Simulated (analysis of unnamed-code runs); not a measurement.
# Potential alignment for V_O in Li₂O, charge +1

An O vacancy in Li₂O (Fm3̄m), in a supercell of 81 atoms by PBEsol in GPAW. The plot shows how the electrostatic potential at each atom differs from that in the perfect host once the defect carries the charge +1, beside the potential of a point charge in the host's dielectric, repeated with the cell.

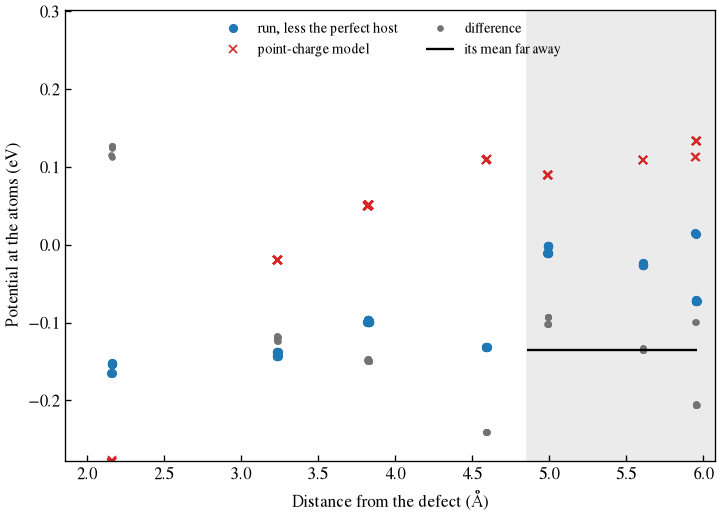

Near the defect the model needn't fit, since the charge is spread out and the atoms there have moved; far away the two should differ by a constant alone. The shaded range begins at 4.9 Å, the radius of the largest sphere that fits into the cell around the defect. Over the 30 atoms there the difference averages −0.136 eV, with a spread of 0.045 eV. The correction to the formation energy is the model's energy plus the charge times that shift: 0.3234 + (+1) × (−0.1359) = 0.1875 eV. The marks of six atoms near the defect lie partly outside the plot.

Values given without a source come from calculations.

Measured cost of this study's runs, whether or not they are used above (Li27O13, 80 atoms), all on 4 MPI ranks of Arm Neoverse V2, shared host:

| program | run | level | charge | cutoff | wall time |
| --- | --- | --- | --- | --- | --- |
| Quantum ESPRESSO's pw.x and pp.x | relaxation of atoms and post-processing | PBEsol | +2 | 544.2 eV | 15 min |
| Quantum ESPRESSO's pw.x and pp.x | relaxation of atoms and post-processing | PBEsol | 0 | 544.2 eV | 12 min |
| Quantum ESPRESSO's pw.x and pp.x | relaxation of atoms and post-processing | PBEsol, spin-polarised | +1 | 544.2 eV | 20 min |
